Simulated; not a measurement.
# BN (R3m): band structure

Does BN (R3m) have a gap, and where are its band edges? A script is to give a band structure; the system is BN (R3m).

Computed with an electronic-structure code through its Python package. Level of theory: DFT r2SCAN, plane waves, norm-conserving potentials.

## (1) Starting point

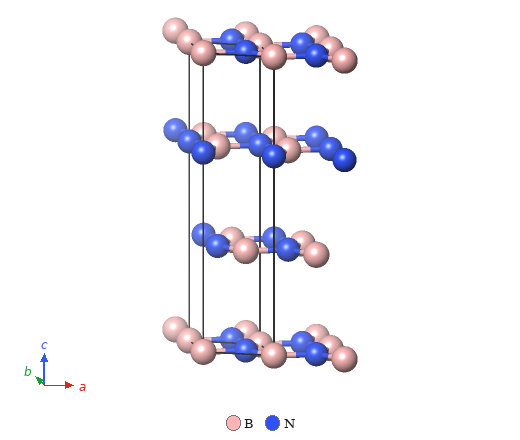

The starting structure, viewed slightly off an axis; boron pink, nitrogen blue. 2×2×1 cells are drawn. The cell is the conventional one. Atoms on cell faces are repeated.

The script holds or builds the structure itself.

## (2) The code

bands_bn.py reads:

```python
"""Bands of BN along a path through the zone."""

import json

import dft as az
import matplotlib.pyplot as plt
import numpy as np


def main() -> None:
    vectors = np.array([
        [1.251122, 0.722335, 3.372934],
        [-1.251122, 0.722335, 3.372934],
        [0.0, -1.444671, 3.372934],
    ])
    xtal = (
        az.Lattice.of(vectors)
        .atom("B", (0.999671, 0.999671, 0.999671))
        .atom("N", (0.332762, 0.332762, 0.332762))
    )

    # vertices of the path, as fractions of the reciprocal vectors
    path = [
        ("H_0", (-0.19724, 0.19724, -0.5)),
        ("L", (0.0, 0.0, -0.5)),
        ("G", (0.0, 0.0, 0.0)),
        ("S_0", (0.0, 0.34862, -0.34862)),
    ]
    calculation = xtal.calculation()
    calculation = calculation.functional("r2scan").pseudopotentials("nc")
    calculation = calculation.kpoints(6, 6, 6).occupations("fixed")
    calculation = calculation.mixing("msr1", beta=0.1)
    calculation = calculation.eigensolver("davidson").scf(extra_bands=12, self_checks="low")
    calculation = calculation.band_structure([point for _, point in path], intervals=10).scf(extra_bands=6)
    res = calculation.run(threads=1, pin="off")
    data = res.report

    n_atoms = len(data["lattice"]["sites"])
    print("F =", round(data["free_energy_ev"], 4), "eV for", n_atoms, "atoms")
    print("E(sigma -> 0) =", round(data["energy_sigma0_ev"], 4), "eV, TS =", round(data["entropy_ts_ev"], 5), "eV")
    print("closed by", data["closed_by"], "after", data["n_iterations"], "iterations")

    keep = ["free_energy_ev", "energy_sigma0_ev", "fermi_energy_ev", "n_iterations", "converged", "magnetization_mub", "n_kpoints"]
    with open("bn.json", "w") as handle:
        json.dump({key: data[key] for key in keep}, handle, indent=1)

    # accept the result only where the loop met its thresholds and nothing is doubted
    problems = list(data["published_state_doubts"])
    if not data["converged"] or data.get("closed_by") != "deck_thresholds":
        problems.append("loop closed by " + str(data.get("closed_by")))
    print("accepted" if not problems else f"check before use: {problems}")

    bands = res.band_structure()
    fermi = bands.fermi_energy_ev
    print(f"zero of the bands: {fermi:.3f} eV, the Fermi level found on the SCF mesh")
    reciprocal = 2 * np.pi * np.linalg.inv(res.lattice.cell_ang).T
    steps = np.linalg.norm(np.diff(bands.kpoints_frac @ reciprocal, axis=0), axis=1)
    distance = np.concatenate([[0], np.cumsum(steps)])
    fig, ax = plt.subplots(figsize=(5, 4))
    for channel, colour in zip(bands.channels, ("C0", "C3")):
        ax.plot(distance, channel.eigenvalues_ev - fermi, colour, lw=1)
    ax.set_xticks(distance[::10], [label for label, _ in path])
    ax.set(ylim=(-8, 8), ylabel="E - E_F (eV)", xlim=(0, distance[-1]))
    ax.grid(axis="x")
    fig.savefig("bands.png", dpi=100)
    first = bands.channels[0].eigenvalues_ev - fermi
    near = np.argsort(np.abs(first.mean(axis=0)))[:4]
    for band in sorted(near):
        print(f"band {band + 1}: {first[:, band].min():.3f} to {first[:, band].max():.3f} eV")


if __name__ == "__main__":
    main()
```

## (3) The run

Run with:

```
python bands_bn.py
```

Standard output:

```text
DeckWarning: basis.ecutwfc = 1252 eV, auto-derived from the records' recommended cutoffs: set by N (normal level)
F = -381.8469 eV for 2 atoms
E(sigma -> 0) = -381.8469 eV, TS = 0.0 eV
closed by deck_thresholds after 7 iterations
accepted
zero of the bands: 4.297 eV, the Fermi level found on the SCF mesh
band 2: -9.289 to -3.575 eV
band 3: -7.431 to -1.300 eV
band 4: -2.935 to 0.060 eV
band 5: 5.276 to 8.384 eV
```

(Warnings from the package without file and line.)

It took 7.6 s on 1 thread of Arm Neoverse V2, shared host; peak memory 0.37 GiB.

bn.json, as written:

```json
{
 "free_energy_ev": -381.8468792449215,
 "energy_sigma0_ev": -381.8468792449215,
 "fermi_energy_ev": 4.297455922334978,
 "n_iterations": 7,
 "converged": true,
 "magnetization_mub": 0.0,
 "n_kpoints": 32
}
```

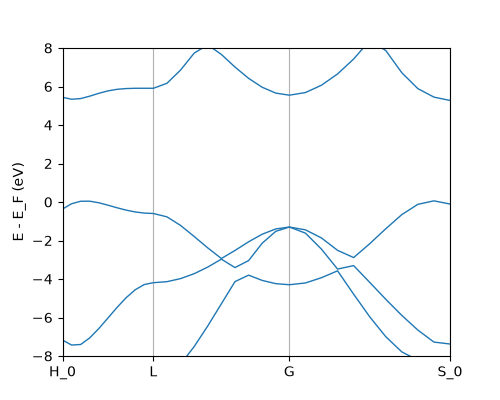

The script's own figure, bands.png.

## (4) Size and end state of the run

The report of the run holds:

| item | value |
| --- | --- |
| SCF cycles in all | 7 |
| k-points solved | 32 |
| plane waves | 1837 |
| bands | 10 |
| valence electrons | 8 |
| free energy (eV) | -381.84688 |
| Fermi level (eV) | 4.297 |
| lowest empty less highest filled level on the mesh, by band count (eV) | 4.798 |

## (5) Band structure

The run's results hold a band table, bands.tsv.

From bands.tsv, the levels nearest the gap at the path's corners, in eV from the valence-band top:

```
point  band 1  band 2  band 3  band 4  band 5  band 6  band 7  band 8
   H0  -14.97   -8.26   -7.23   -0.43    5.38   13.02   14.89   16.95
    L  -15.52   -9.35   -4.25   -0.66    5.85   10.56   13.71   15.73
    Γ  -18.82   -4.36   -1.36   -1.36    5.49   12.45   12.45   14.31
   S0  -14.90   -8.22   -7.44   -0.17    5.22   12.96   14.62   17.36
```

Highest filled and lowest empty level along the path:

```
distance (1/Å)  highest filled (eV)  lowest empty (eV)
          0.00                -0.43               5.38
          0.40                -0.10               5.59
          0.79                -0.58               5.85
          1.29                -1.28               6.79
          1.88                -2.58               6.95
          2.47                -1.36               5.49
          3.17                -2.95               7.37
          3.87                -0.18               5.83
```

## (6) Again, from the shell

Run from a file, the same calculation prints its log.

input.yaml reads:

```yaml
crystal:
  lattice:
    - [1.251122, 0.722335, 3.372934]
    - [-1.251122, 0.722335, 3.372934]
    - [0.0, -1.444671, 3.372934]
  atoms:
    - { symbol: B, position: [0.999671, 0.999671, 0.999671] }
    - { symbol: "N", position: [0.332762, 0.332762, 0.332762] }
kpoints:
  mp_grid: { grid: [6, 6, 6] }
  band_path:
    path:
      - [-0.19724, 0.19724, -0.5]
      - [0.0, 0.0, -0.5]
      - [0.0, 0.0, 0.0]
      - [0.0, 0.34862, -0.34862]
    npoints: 10
hamiltonian:
  xc: r2scan
  pseudopotentials: { kind: nc }
scf:
  n_extra_bands: 6
  self_checks: low
  mixing: { algorithm: msr1, beta: 0.1 }
  occupations: { method: fixed }
  eigensolver: { kind: davidson }
```

Run with:

```
dft run input.yaml --threads 1 --pin off --max-ram 3072MiB --backend cpu --events-out ev --progress --plain --runs-dir out
```

Standard output (excerpt; [...] marks lines left out):

```text
Warning: RAYON_NUM_THREADS=1 ignored (pool sized by the plan → 1); use --threads N
[...]
scf.n_extra_bands = 6 over 4 filled bands (N_el = 8.0): the run solves 10 bands
[...]
Pseudopotentials: kind: nc
Pseudopotential: B, nc, valence charge 3, recommended cutoff 1160 eV (normal), B.nc.paw
Pseudopotential: N, nc, valence charge 5, recommended cutoff 1252 eV (normal), N.nc.paw
Functional definition: r2SCAN
[...]
davidson cushion auto → on  (no smearing: the cushion is to keep the highest requested band from converging to the state above it; pin scf.eigensolver.cushion to override)
Crystal: 2 atoms, lattice volume = 18.289 Å³
Basis set: ecut = 1252 eV, 1837 PW (Γ), FFT grids on a1−a3, a2−a3, a3
Bands: 10, of which v1, the nominal top of the filled ones, is band 4 counted from 1 (3 counted from 0)
Symmetry: 6 space group operations
Space group: R3m (ITA 160), of the structure as read, at distance tolerance 2.6e-5 Å
k-points: 32 of 216 (time reversal used)
[...]
SCF iter   1: F=—  HF=-382.971064 eV  |F-HF|=—  |Δ(HF+E_count)|=         —  Δρ=1.49e-1  dr2=3.90e0  dr2_τ=4.73e0  ethr=4.88e-2  ⟨swp⟩=2.0  Hψ=2087  notcnv=0
[...]
SCF iter   7: F=-381.846879 eV  HF=-381.846879 eV  |F-HF|=2.59e-8  |Δ(HF+E_count)|=   5.56e-7  Δρ=1.69e-5  dr2=1.60e-8  dr2_τ=1.02e-8  ethr=1.54e-8  ⟨swp⟩=3.3  Hψ=1103  notcnv=0
[...]
NSCF: frozen V_eff on 31 k-points
SCF converged after 7 iterations
Free energy (F): -381.846879 eV
[...]
E sigma→0 (E₀):  -381.846879 eV
Fermi energy:    4.297456 eV
[...]
--- Band table (eV; the first three rows and the last of 32) ---
  k-point 0: bands = ["-14.4608", "-0.0006", "2.9973", "2.9973", "9.8462", "16.8095", "16.8095", "18.6675", "19.9513", "31.7353"]
[...]
```

Wall time 6.9 s (1 thread of Arm Neoverse V2, shared host); peak memory 0.25 GiB.

Script and command line differ by 0.000 meV in the energy.

## (7) Results

```
                       quantity                             value
                    free energy  -381.8469 eV (-190.9234 eV/atom)
                gap on the path                 5.22 eV, indirect
valence top / conduction bottom          between Γ and S0 / at S0
```

Along this path the gap is 5.22 eV and indirect, from the valence top between Γ and S0 to the conduction bottom at S0. The run's own mesh gives a smaller gap, 4.80 eV, so an edge lies off the path. Semilocal functionals usually give gaps below the measured ones. Notes:
- Such functionals run on norm-conserving files made under PBE, which can move pressures by some GPa.
- With fixed filling the reported Fermi level is the top filled level among the k-points of the SCF.
- The k-point mesh is coarse, and energy and stress weren't tested for convergence.
- The structure comes from a database of computed cells and needn't be a stable or known phase.
- Levels are Kohn-Sham eigenvalues on this mesh.
